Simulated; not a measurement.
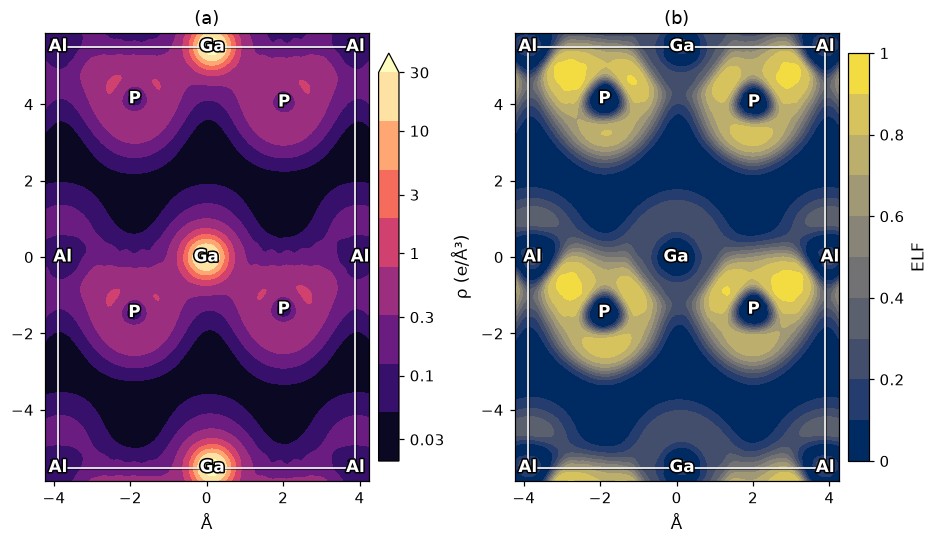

*Al₃Ga₄P₈ (cell charge −2, with a compensating background) (cell with a defect). (a) valence charge density (pseudo); (b) ELF on the (011) plane of the calculation cell.*

The SCF solution may not be the lowest one; spin-polarised.

Level of theory: DFT PBE, scalar-relativistic, plane waves, PAW.

Core electrons are frozen (PAW), and the valence fields are smoothed inside the atomic spheres.

```
Al Ga P
1.0
     3.89608    3.89608   -5.50200
    -3.89608    3.89608    5.50200
     3.89608   -3.89608    5.50200
Al Ga P
3 4 8
Direct
  0.50000 0.00000 0.00000
  0.00000 0.00787 0.50787
  0.00000 0.49213 0.99213
  0.00000 0.01011 0.98989
  0.00000 0.48989 0.51011
  0.47977 0.48989 0.98989
  0.52023 0.01011 0.51011
  0.73590 0.38373 0.61963
  0.75155 0.87464 0.12619
  0.24845 0.87464 0.62310
  0.26410 0.38373 0.14782
  0.26410 0.38037 0.61627
  0.24845 0.87381 0.12536
  0.73590 0.85218 0.61627
  0.75155 0.37690 0.12536
```

### What does the map show?

The section cuts through Al, Ga and P sites.
Al–P (2.38 Å): ρ is about 0.51 e/Å³ halfway; the ELF peaks at about 0.95 between the atoms.
Ga–P (2.39 Å): ρ is about 0.52 e/Å³ halfway; the ELF peaks at about 0.85 in the valence shell of P, 0.9 Å from its nucleus, and is about 0.75 at the midpoint.
Al–P (2.43 Å): the density is about 0.48 e/Å³ at the midpoint; the ELF peaks at about 0.95 between the atoms.
Ga–P (2.45 Å): ρ at the midpoint is about 0.48 e/Å³; the ELF peaks at about 0.90 in the valence shell of P, 0.8 Å from its nucleus, and is about 0.75 at the midpoint.
Between the atoms the lowest density in this plane is 0.02 e/Å³.

Run time: the PBE relaxation behind this (15 atoms in its input) took 4.6 min of wall time on 4 threads of Intel Xeon at 2.6 GHz (Ice Lake), with a peak memory of 1.6 GiB. Launch command: `dft run input.yaml --threads 4 --pin off --max-ram 10240MiB --backend cpu --events-out ev --progress --plain --runs-dir out`. The host was shared with other jobs. The program was a development build.
